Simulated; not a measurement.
## V_N-V_Al in AlN (F-43m), charge −2

Aim: the structure, spin and electronic states of V_N-V_Al in AlN (F-43m) with charge −2. The model is a cell of 54 host atoms with 1 N and 1 Al taken out.

Calculated with an electronic-structure code; plane-wave PAW DFT, r2SCAN and PBEsol; relaxation and single points of a defect supercell at fixed charge in a uniform background.

## 1. Starting point

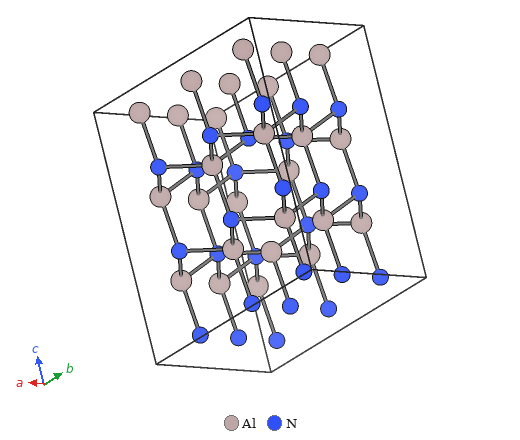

The starting structure, seen slightly off an axis (aluminium light grey, nitrogen blue).

The cell holds 52 atoms: 26 Al and 26 N. Its edges and angles: a = 9.269 Å, b = 9.269 Å, c = 9.269 Å, α = 60.0°, β = 60.0°, γ = 60.0°. It derives from AlN (space group F-43m). Nearest the centre at fractional (0.375, 0.375, 0.542): Al27 at 2.38 Å, Al31 at 2.38 Å, Al43 at 2.38 Å, N12 at 2.38 Å, N24 at 2.38 Å, N28 at 2.38 Å, N16 at 3.23 Å, N10 at 3.23 Å. The cell carries charge −2.

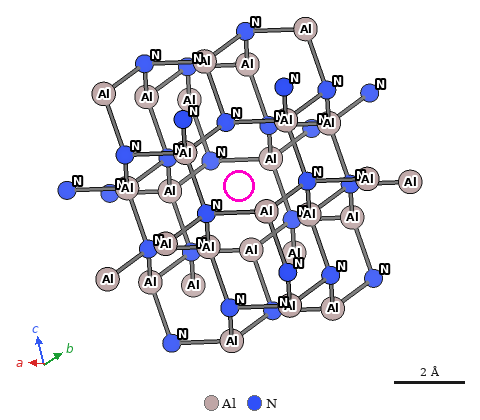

The atoms within 5 Å of the centre. A ring marks the centre wherever it is empty.

Structure file:

```xyz
52
Lattice="0.0000 6.5542 6.5542 6.5542 0.0000 6.5542 6.5542 6.5542 0.0000" Properties=species:S:1:pos:R:3 pbc="T T T"
Al    0.0000    0.0000    0.0000
N     1.0924    1.0924    1.0924
Al    2.1847    2.1847    0.0000
N     3.2771    3.2771    1.0924
Al    4.3695    4.3695    0.0000
N     5.4618    5.4618    1.0924
Al    2.1847    0.0000    2.1847
N     3.2771    1.0924    3.2771
Al    4.3695    2.1847    2.1847
N     5.4618    3.2771    3.2771
Al    6.5542    4.3695    2.1847
N     7.6466    5.4618    3.2771
Al    4.3695    0.0000    4.3695
N     5.4618    1.0924    5.4618
Al    6.5542    2.1847    4.3695
N     7.6466    3.2771    5.4618
Al    8.7389    4.3695    4.3695
N     9.8313    5.4618    5.4618
Al    0.0000    2.1847    2.1847
N     1.0924    3.2771    3.2771
Al    2.1847    4.3695    2.1847
N     3.2771    5.4618    3.2771
Al    4.3695    6.5542    2.1847
N     5.4618    7.6466    3.2771
Al    2.1847    2.1847    4.3695
N     3.2771    3.2771    5.4618
Al    4.3695    4.3695    4.3695
N     7.6466    7.6466    5.4618
Al    4.3695    2.1847    6.5542
N     5.4618    3.2771    7.6466
Al    6.5542    4.3695    6.5542
N     7.6466    5.4618    7.6466
Al    8.7389    6.5542    6.5542
N     9.8313    7.6466    7.6466
Al    0.0000    4.3695    4.3695
N     1.0924    5.4618    5.4618
Al    2.1847    6.5542    4.3695
N     3.2771    7.6466    5.4618
Al    4.3695    8.7389    4.3695
N     5.4618    9.8313    5.4618
Al    2.1847    4.3695    6.5542
N     3.2771    5.4618    7.6466
Al    4.3695    6.5542    6.5542
N     5.4618    7.6466    7.6466
Al    6.5542    8.7389    6.5542
N     7.6466    9.8313    7.6466
Al    4.3695    4.3695    8.7389
N     5.4618    5.4618    9.8313
Al    6.5542    6.5542    8.7389
N     7.6466    7.6466    9.8313
Al    8.7389    8.7389    8.7389
N     9.8313    9.8313    9.8313
```

Screening for the image-charge correction: ε∞ = 4.64, ε0 = 8.51, computed on the host (DFPT, PBEsol, on the r2SCAN cell), and a cell off the functional's own equilibrium shifts the ionic part.

The cell's shortest repeat is 9.3 Å.

## 2. Relaxing the atoms, r2SCAN

Each atom starts 0.05 Å or so off its site in a random direction: a symmetric start keeps its symmetry, and would miss off-centre moves and Jahn–Teller distortions. Forces are taken at one point at (¼, ¼, ¼). The cell holds 2 electrons more than the neutral one, with a uniform background that keeps it neutral on the whole.

File qm2.relax/input.yaml:

```yaml
crystal:
  lattice:
    - [0.0, 6.55418986, 6.55418986]
    - [6.55418986, 0.0, 6.55418986]
    - [6.55418986, 6.55418986, 0.0]
  atoms:
    - { symbol: Al, position: [0.0, 0.0, 0.0] }
    - { symbol: "N", position: [0.08333333, 0.08333333, 0.08333333] }
    - { symbol: Al, position: [0.0, 0.0, 0.33333333] }
    - { symbol: "N", position: [0.08333333, 0.08333333, 0.41666667] }
    - { symbol: Al, position: [0.0, 0.0, 0.66666667] }
    - { symbol: "N", position: [0.08333333, 0.08333333, 0.75] }
    - { symbol: Al, position: [0.0, 0.33333333, 0.0] }
    - { symbol: "N", position: [0.08333333, 0.41666667, 0.08333333] }
    - { symbol: Al, position: [0.0, 0.33333333, 0.33333333] }
    - { symbol: "N", position: [0.08333333, 0.41666667, 0.41666667] }
    - { symbol: Al, position: [0.0, 0.33333333, 0.66666667] }
    - { symbol: "N", position: [0.08333333, 0.41666667, 0.75] }
    - { symbol: Al, position: [0.0, 0.66666667, 0.0] }
    - { symbol: "N", position: [0.08333333, 0.75, 0.08333333] }
    - { symbol: Al, position: [0.0, 0.66666667, 0.33333333] }
    - { symbol: "N", position: [0.08333333, 0.75, 0.41666667] }
    - { symbol: Al, position: [0.0, 0.66666667, 0.66666667] }
    - { symbol: "N", position: [0.08333333, 0.75, 0.75] }
    - { symbol: Al, position: [0.33333333, 0.0, 0.0] }
    - { symbol: "N", position: [0.41666667, 0.08333333, 0.08333333] }
    - { symbol: Al, position: [0.33333333, 0.0, 0.33333333] }
    - { symbol: "N", position: [0.41666667, 0.08333333, 0.41666667] }
    - { symbol: Al, position: [0.33333333, 0.0, 0.66666667] }
    - { symbol: "N", position: [0.41666667, 0.08333333, 0.75] }
    - { symbol: Al, position: [0.33333333, 0.33333333, 0.0] }
    - { symbol: "N", position: [0.41666667, 0.41666667, 0.08333333] }
    - { symbol: Al, position: [0.33333333, 0.33333333, 0.33333333] }
    - { symbol: "N", position: [0.41666667, 0.41666667, 0.75] }
    - { symbol: Al, position: [0.33333333, 0.66666667, 0.0] }
    - { symbol: "N", position: [0.41666667, 0.75, 0.08333333] }
    - { symbol: Al, position: [0.33333333, 0.66666667, 0.33333333] }
    - { symbol: "N", position: [0.41666667, 0.75, 0.41666667] }
    - { symbol: Al, position: [0.33333333, 0.66666667, 0.66666667] }
    - { symbol: "N", position: [0.41666667, 0.75, 0.75] }
    - { symbol: Al, position: [0.66666667, 0.0, 0.0] }
    - { symbol: "N", position: [0.75, 0.08333333, 0.08333333] }
    - { symbol: Al, position: [0.66666667, 0.0, 0.33333333] }
    - { symbol: "N", position: [0.75, 0.08333333, 0.41666667] }
    - { symbol: Al, position: [0.66666667, 0.0, 0.66666667] }
    - { symbol: "N", position: [0.75, 0.08333333, 0.75] }
    - { symbol: Al, position: [0.66666667, 0.33333333, 0.0] }
    - { symbol: "N", position: [0.75, 0.41666667, 0.08333333] }
    - { symbol: Al, position: [0.66666667, 0.33333333, 0.33333333] }
    - { symbol: "N", position: [0.75, 0.41666667, 0.41666667] }
    - { symbol: Al, position: [0.66666667, 0.33333333, 0.66666667] }
    - { symbol: "N", position: [0.75, 0.41666667, 0.75] }
    - { symbol: Al, position: [0.66666667, 0.66666667, 0.0] }
    - { symbol: "N", position: [0.75, 0.75, 0.08333333] }
    - { symbol: Al, position: [0.66666667, 0.66666667, 0.33333333] }
    - { symbol: "N", position: [0.75, 0.75, 0.41666667] }
    - { symbol: Al, position: [0.66666667, 0.66666667, 0.66666667] }
    - { symbol: "N", position: [0.75, 0.75, 0.75] }
  host:
    repeats: [3, 3, 3]
    atoms:
      - { symbol: Al, position: [0.0, 0.0, 0.0] }
      - { symbol: "N", position: [0.25, 0.25, 0.25] }
total_charge: -2
basis:
  ecutwfc: 500
  xc_grid: 2
hamiltonian:
  xc: r2scan
  pseudopotentials: { kind: paw, paw: { folder: soft_1 } }
kpoints:
  mp_grid: { grid: [1, 1, 1], shift: [0.25, 0.25, 0.25] }
scf:
  occupations: { method: fixed }
  max_iter: 80
output:
  forces: true
  charged_corrections:
    epsilon: 4.64
    static_epsilon: 8.51
    defect_position: [0.375, 0.375, 0.541667]
relax:
  f_tol: 0.02
  max_steps: 80
  random_displacement: { amplitude: 0.05, seed: 3561 }
checkpoint:
  write: "../qm2.relax.run"
  compress: false
  write_wavefunctions: true
  write_every: 100000
```

Started as:

```sh
$ dft run input.yaml --threads 4 --pin off --max-ram 7536MiB --backend cpu --events-out ev --progress --plain --runs-dir out
```

Numbers of over 12 decimals in the logs are rounded to 6 here.

Output:

```text
[... repeated set-up lines and file paths are left out, and long positions are rounded to six places ...]
Engine: dft, aarch64-unknown-linux-gnu
Pseudopotentials: kind: paw
Pseudopotential: Al, paw, valence charge 3, recommended cutoff 500 eV (meta_gga), soft_1/Al.paw
Pseudopotential: N, paw, valence charge 5, recommended cutoff 500 eV (meta_gga), soft_1/N.paw
Functional definition: r2SCAN
  parameter k0 = 0.174
  parameter k1 = 0.065
  parameter a1 = 4.9479
  exchange = r2scan_x(k0 = k0, k1 = k1, a1 = a1)
  correlation = r2scan_c
Crystal: 52 atoms, lattice volume = 563.102 Å³
Basis set: ecut = 500 eV, 14331 PW (Γ), exchange–correlation on 144×144×144 points (8 copies of the dense FFT grid, shifted against one another)
Bands: 157, of which v1, the nominal top of the filled ones, is band 105 counted from 1 (104 counted from 0)
Symmetry: 1 space group operations
k-points: 1
Non-local potential: Al, projectors of the file, l = 0: 2, l = 1: 2, l = 2: 1
Non-local potential: N, projectors of the file, l = 0: 2, l = 1: 2, l = 2: 1
PAW form: soft (Blöchl's): semilocal exchange-correlation on the pseudo side does not see the compensation charge
PAW frozen core: Al, regenerated for the run's functional (the file was generated under x = pbe(κ = 0.804, μ = 0.219515), c = pbe(β = 0.066725))
PAW frozen core: N, regenerated for the run's functional (the file was generated under x = pbe(κ = 0.804, μ = 0.219515), c = pbe(β = 0.066725))
PAW one-centre angular grid: Al, 302 points (default); XC on 160 Gauss nodes
PAW one-centre angular grid: N, 302 points (default); XC on 160 Gauss nodes
Initial density: superposition of atomic densities (chi_scale 0.1, normalization cell, long waves kept (reshape's long-wave potential 0.13 eV rms))
Initial wavefunctions: pseudopotential atomic-orbital guess
Functional: x = r2scan, c = r2scan; τ floored in thin density (d = 2e-4 eV/Å³)
SCF iter   1: F=—  HF=-24133.192420 eV  |F-HF|=—  |Δ(HF+E_count)|=         —  Δρ=1.22e-1  dr2=1.08e2  dr2_τ=1.32e1  ethr=3.10e-3  ⟨swp⟩=5.0  Hψ=518  notcnv=0  defer=50
preconditioner: auto → Resta (q_TF=auto, 2.315 Å⁻¹)  ε∞=3.3  [insulator: Δε(μ)=3.174 eV  Ē_g=14.883 eV  n_scr=112 (ndim 8)  ℏωp=22.7 eV  f_vac=0.000  ε∞_Penn≈3.3]
SCF iter   2: F=—  HF=-24108.911170 eV  |F-HF|=—  |Δ(HF+E_count)|=    2.43e1  Δρ=4.60e-2  dr2=7.99e0  dr2_τ=2.40e0  ethr=3.10e-3  ⟨swp⟩=4.0  Hψ=350  notcnv=0  defer=48
SCF iter   3: F=—  HF=-24111.068902 eV  |F-HF|=—  |Δ(HF+E_count)|=    2.16e0  Δρ=2.31e-2  dr2=2.06e0  dr2_τ=1.19e-1  ethr=3.10e-3  ⟨swp⟩=3.0  Hψ=225  notcnv=0  defer=49
SCF iter   4: F=—  HF=-24111.375813 eV  |F-HF|=—  |Δ(HF+E_count)|=   3.07e-1  Δρ=7.38e-3  dr2=3.53e-1  dr2_τ=5.17e-2  ethr=9.83e-4  ⟨swp⟩=2.0  Hψ=195  notcnv=0  defer=49
SCF iter   5: F=—  HF=-24111.309130 eV  |F-HF|=—  |Δ(HF+E_count)|=   6.67e-2  Δρ=1.43e-3  dr2=8.44e-3  dr2_τ=8.02e-4  ethr=1.68e-4  ⟨swp⟩=2.0  Hψ=249  notcnv=0  defer=50
SCF iter   6: F=—  HF=-24111.311030 eV  |F-HF|=—  |Δ(HF+E_count)|=   1.90e-3  Δρ=4.17e-4  dr2=1.11e-3  dr2_τ=8.80e-5  ethr=4.02e-6  ⟨swp⟩=2.0  Hψ=191  notcnv=0  defer=50
SCF iter   7: F=—  HF=-24111.311065 eV  |F-HF|=—  |Δ(HF+E_count)|=   3.47e-5  Δρ=1.55e-4  dr2=1.39e-4  dr2_τ=1.85e-5  ethr=5.29e-7  ⟨swp⟩=2.0  Hψ=209  notcnv=0  defer=50
SCF iter   8: F=-24111.311052 eV  HF=-24111.311054 eV  |F-HF|=2.06e-6  |Δ(HF+E_count)|=   1.10e-5  Δρ=3.44e-5  dr2=6.26e-6  dr2_τ=7.50e-7  ethr=4.76e-9  ⟨swp⟩=3.0  Hψ=585  notcnv=0
SCF 1 converged in 8 iterations: F = -24111.311052 eV  dr2 = 6.26e-6
  greatest PAW one-centre occupation: 0.801 electrons in one spin orbital (limit 2), on the N atom at site 27 (counted from 0), in its partial waves of l = 0
relax step   1: F+E_penalty+E_count = -24111.31105196 eV  Δ(F+E_penalty+E_count) = +0.000e0 eV  max|allowed force component| = 2.693e0 eV/Å  Δτ_max = 0.0000 Å  (8 SCF iters, dr2 threshold 1.00e-5 eV, accepted)
[... the SCF cycles and remarks between the steps are left out from here to the last step ...]
relax step   2: F+E_penalty+E_count = -24113.23058487 eV  Δ(F+E_penalty+E_count) = -1.920e0 eV  max|allowed force component| = 1.208e0 eV/Å  Δτ_max = 0.1415 Å  (6 SCF iters, dr2 threshold 1.00e-4 eV, accepted)
relax step   3: F+E_penalty+E_count = -24113.85366103 eV  Δ(F+E_penalty+E_count) = -6.231e-1 eV  max|allowed force component| = 1.891e-1 eV/Å  Δτ_max = 0.0897 Å  (6 SCF iters, dr2 threshold 9.12e-5 eV, accepted)
relax step   4: F+E_penalty+E_count = -24113.85397228 eV  Δ(F+E_penalty+E_count) = -3.113e-4 eV  max|allowed force component| = 1.107e-1 eV/Å  Δτ_max = 0.0242 Å  (6 SCF iters, dr2 threshold 2.24e-6 eV, accepted)
relax step   5: F+E_penalty+E_count = -24113.86177836 eV  Δ(F+E_penalty+E_count) = -7.806e-3 eV  max|allowed force component| = 5.657e-2 eV/Å  Δτ_max = 0.0199 Å  (6 SCF iters, dr2 threshold 7.67e-7 eV, accepted)
relax step   6: F+E_penalty+E_count = -24113.86307147 eV  Δ(F+E_penalty+E_count) = -1.293e-3 eV  max|allowed force component| = 6.469e-3 eV/Å  Δτ_max = 0.0034 Å  (5 SCF iters, dr2 threshold 8.35e-7 eV, accepted)
iter 1 solved again at ethr=5.80e-11 eV; its pass at ethr=3.10e-3 eV (dr2=1.22e-7 eV) is discarded
SCF iter   1: F=—  HF=-24113.863072 eV  |F-HF|=—  |Δ(HF+E_count)|=         —  Δρ=4.39e-6  dr2=1.22e-7  dr2_τ=1.83e-8  ethr=5.80e-11  ⟨swp⟩=1.0  Hψ=371  notcnv=0  defer=47
SCF iter   2: F=-24113.863072 eV  HF=-24113.863072 eV  |F-HF|=8.99e-10  |Δ(HF+E_count)|=   1.70e-8  Δρ=1.52e-6  dr2=1.83e-8  dr2_τ=2.76e-9  ethr=4.76e-11  ⟨swp⟩=2.0  Hψ=459  notcnv=0
SCF 7 converged in 2 iterations: F = -24113.863072 eV  dr2 = 1.83e-8
relax step   7: F+E_penalty+E_count = -24113.86307152 eV  Δ(F+E_penalty+E_count) = -5.035e-8 eV  max|allowed force component| = 6.432e-3 eV/Å  Δτ_max = 0.0000 Å  (2 SCF iters, accepted)
NSCF: frozen V_eff on 1 k-points
the band table was solved once a step of the walk had ended and its energy, with any forces and stress, was formed, with the checks that follow a solve (946 applications of the Hamiltonian). They found nothing against the state; [...]
iter 1 solved again at ethr=8.71e-12 eV; its pass at ethr=3.10e-3 eV (dr2=1.83e-8 eV) is discarded
SCF iter   1: F=—  HF=-24113.863072 eV  |F-HF|=—  |Δ(HF+E_count)|=         —  Δρ=1.52e-6  dr2=1.83e-8  dr2_τ=2.76e-9  ethr=8.71e-12  ⟨swp⟩=1.0  Hψ=438  notcnv=0
SCF iter   2: F=-24113.863072 eV  HF=-24113.863072 eV  |F-HF|=1.21e-9  |Δ(HF+E_count)|=   2.12e-9  Δρ=9.79e-7  dr2=7.37e-9  dr2_τ=1.10e-10  ethr=8.69e-12  ⟨swp⟩=3.0  Hψ=270  notcnv=0
SCF 8 converged in 2 iterations: F = -24113.863072 eV  dr2 = 7.37e-9
NSCF: frozen V_eff on 1 k-points
the band table was solved once a step of the walk had ended and its energy, with any forces and stress, was formed, with the checks that follow a solve (638 applications of the Hamiltonian). They found nothing against the state; [...]
SCF converged after 2 iterations
Free energy (F): -24113.863072 eV
Harris-Foulkes:  -24113.863072 eV  (|F-HF|=1.21e-9)
Internal energy: -24113.863072 eV  (E = F + TS)
E sigma→0 (E₀):  -24113.863072 eV
Fermi energy:    7.870292 eV
--- Per-component energies (eV) ---
  E_band       = 231.153192
  E_kinetic    = 4125.281623
  E_local      = -5916.140652  (includes V_loc(G=0)·N_el)
  E_nonlocal   = 1137.954692
  E_hartree    = 2222.659466
  E_xc         = -2516.938796
  E_vxc        = -3083.722842  (∫ρ·V_xc dr)
  E_paw        = -15731.929635  (= ΣΔE_a)
  E_vpaw       = -642.271503  (= ΣTr[D̂ρ^β])
  E_aug_tail   = -0.000121  (compensation charges beyond the density's cutoff)
  E_vtau       = 164.733181  (kinetic-family band-sum trace: ∫τ·v_τ [+ j·A + Jᵃ·Aᵃ] dr)
  E_ewald      = -7432.418154
  E_core_change = -2.331495  (= ΣΔE_core)
  E_smearing   = -0.000000  (= −TS)
  E_closure    = 0.000000  (closes the sum)
  E_deformation_potential = -33.121952  (in the stress; not in F)
  Σ components = -24113.863072   (vs F -24113.863072, Δ=0.00e0)
--- Forces (eV/Å), atoms counted from 1 ---
  atom   1  Al    -0.00193142    -0.00080935     0.00295593
  atom   2  N      0.00017081     0.00095642     0.00136061
  [... 9 atoms left out ...]
  atom  12  N      0.00212937    -0.00019368     0.00008321
  [... 3 atoms left out ...]
  atom  16  N     -0.00057891     0.00314583     0.00264250
  [... 7 atoms left out ...]
  atom  24  N      0.00224435    -0.00064667    -0.00177170
  [... 2 atoms left out ...]
  atom  27  Al     0.00301142    -0.00124069    -0.00615525
  atom  28  N      0.00241522     0.00092621    -0.00585358
  [... 2 atoms left out ...]
  atom  31  Al     0.00405184    -0.00389090    -0.00268731
  [... 1 atom left out ...]
  atom  33  Al     0.00253449     0.00054938     0.00067217
  [... 5 atoms left out ...]
  atom  39  Al    -0.00001825     0.00112984    -0.00241155
  [... 3 atoms left out ...]
  atom  43  Al    -0.00073706     0.00058962    -0.00070154
  [... 1 atom left out ...]
  atom  45  Al     0.00276067     0.00159653     0.00055597
  [... 7 atoms left out ...]
  max |Σ_I F_I| component: 1.43e-2 eV/Å
--- Charged-cell corrections in eV (Makov–Payne, q = -2.000 e, ε = 8.510) ---
  F (periodic)     = -24113.863072  (uncorrected; the corrections below are reported, never added to it)
  E_corr1          = +1.183667  (monopole, q²α_M/2εL)
  F Makov-Payne    = -24112.679405  (F + E_corr1; no measured alignment; for a localised charge, not one spread in a band: unchecked)
  no potential alignment in this run, which stands beside a crystal: run the host's input off dft write-host-input, and read the two finished runs by dft place-levels (neither reads a slab, a wire or a sheet, whose cell leaves a vacuum)
--- Band table (eV) ---
  k-point 0: bands = ["-9.4222", "-8.7006", "-8.3525", "-8.3391", [... 149 left out ...] "17.4765", "17.4840", "17.8603", "17.9761"]
--- Relaxed structure (7 steps of the walk, 7 accepted, 0 SCFs on fresh bases) ---
  F+E_penalty+E_count = -24113.86307152 eV   max|allowed force component| = 6.432e-3 eV/Å
  atoms:
    - { symbol: Al, position: [0.001891, 0.001779, -0.002675] }
    - { symbol: N, position: [0.083859, 0.083724, 0.083657] }
    [... 9 atoms left out ...]
    - { symbol: N, position: [0.063274, 0.424757, 0.755670] }
    [... 3 atoms left out ...]
    - { symbol: N, position: [0.085714, 0.749574, 0.415038] }
    [... 7 atoms left out ...]
    - { symbol: N, position: [0.424932, 0.063079, 0.755709] }
    [... 2 atoms left out ...]
    - { symbol: Al, position: [0.336656, 0.336503, 0.334442] }
    - { symbol: N, position: [0.425268, 0.425084, 0.757545] }
    [... 2 atoms left out ...]
    - { symbol: Al, position: [0.336724, 0.660699, 0.333157] }
    [... 1 atom left out ...]
    - { symbol: Al, position: [0.335441, 0.660327, 0.668971] }
    [... 5 atoms left out ...]
    - { symbol: Al, position: [0.660844, 0.002924, 0.668344] }
    [... 3 atoms left out ...]
    - { symbol: Al, position: [0.660897, 0.336557, 0.333134] }
    [... 1 atom left out ...]
    - { symbol: Al, position: [0.660510, 0.335282, 0.668950] }
    [... 7 atoms left out ...]
```

It took 86 s on 4 threads of Arm Neoverse N1, shared host; peak memory 1.1 GiB.

The steps of the relaxation:

| step | energy less that of the first step (eV) | largest force component (eV/Å) |
| --- | --- | --- |
| 1 | 0.0000 | 2.6930 |
| 2 | -1.9195 | 1.2081 |
| 3 | -2.5426 | 0.1891 |
| 4 | -2.5429 | 0.1107 |
| 5 | -2.5507 | 0.0566 |
| 6 | -2.5520 | 0.0065 |
| 7 | -2.5520 | 0.0064 |

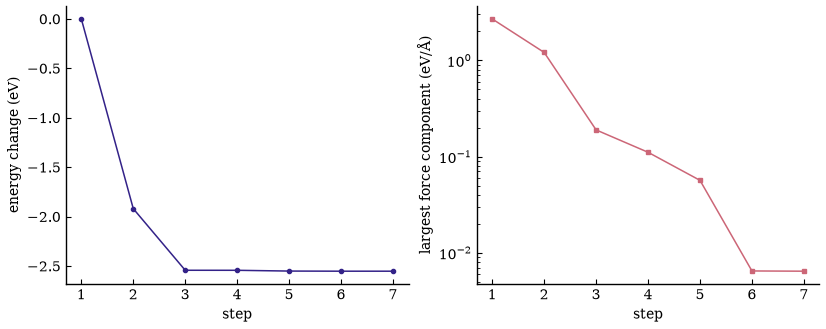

Energy and largest force along the relaxation.

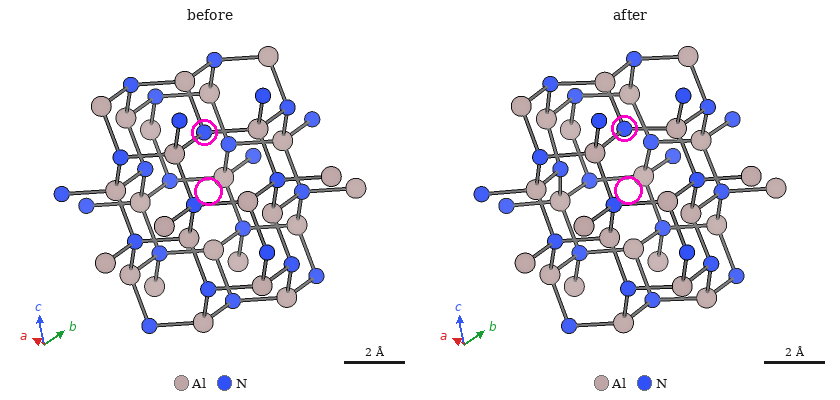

Before and after: the atoms that start within 5 Å of the centre. N28, which moves most, is ringed if it is among them. A ring with no atom in it marks the empty centre.

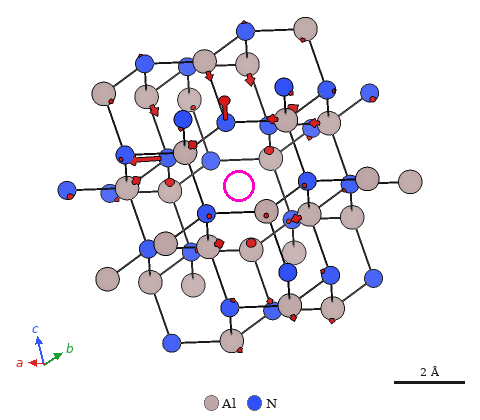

Displacements in the relaxation from the typed sites near the centre, exaggerated, the mean shift taken out; the longest in the cell stands for 0.18 Å. A ring marks the centre wherever it is empty.

The atoms that moved most (Å, from the sites as typed, ahead of the random displacement, the mean shift of all atoms taken out):

| atom | dx | dy | dz | length |
| --- | --- | --- | --- | --- |
| N28 | 0.106 | 0.106 | 0.103 | 0.182 |
| N24 | -0.094 | 0.092 | -0.087 | 0.158 |
| N12 | 0.091 | -0.094 | -0.087 | 0.157 |
| Al7 | -0.036 | -0.023 | 0.036 | 0.056 |
| Al19 | -0.023 | -0.036 | 0.036 | 0.056 |
| Al27 | 0.029 | 0.029 | 0.034 | 0.054 |
| Al33 | -0.025 | 0.029 | -0.036 | 0.053 |
| Al45 | 0.029 | -0.025 | -0.036 | 0.052 |

The largest force component ends at 0.0064 eV/Å, within the tolerance of 0.02 eV/Å. The energy fell by 2.55 eV, counted from the randomly displaced start.

Neighbours of the ideal centre at the end:

| atom | distance (Å) |
| --- | --- |
| Al27 | 2.332 |
| Al31 | 2.346 |
| Al43 | 2.347 |
| N12 | 2.519 |
| N24 | 2.521 |
| N28 | 2.552 |
| Al11 | 3.191 |
| Al23 | 3.192 |
| Al17 | 3.195 |
| Al39 | 3.196 |
| Al33 | 3.200 |
| Al45 | 3.201 |
| N10 | 3.216 |
| N22 | 3.217 |
| N16 | 3.222 |
| N38 | 3.224 |

(Continued in part 2 of 2.)

[Logs are printed without paths, hosts, clocks, repeated set-up lines and the standing remarks that a program may print on its own settings, such as how far it seeks lower states.]

[Hosts, paths, dates, database ids (printed as entryN), source tags and the programs' standing remarks are cut or masked in the printed files.]

[A defect's name tells the site on which it was built; relaxed atoms can leave that site.]

[For some hosts the program warned that the k-mesh of the response run may be too coarse for force constants and the static dielectric constant; such warnings are not shown here.]
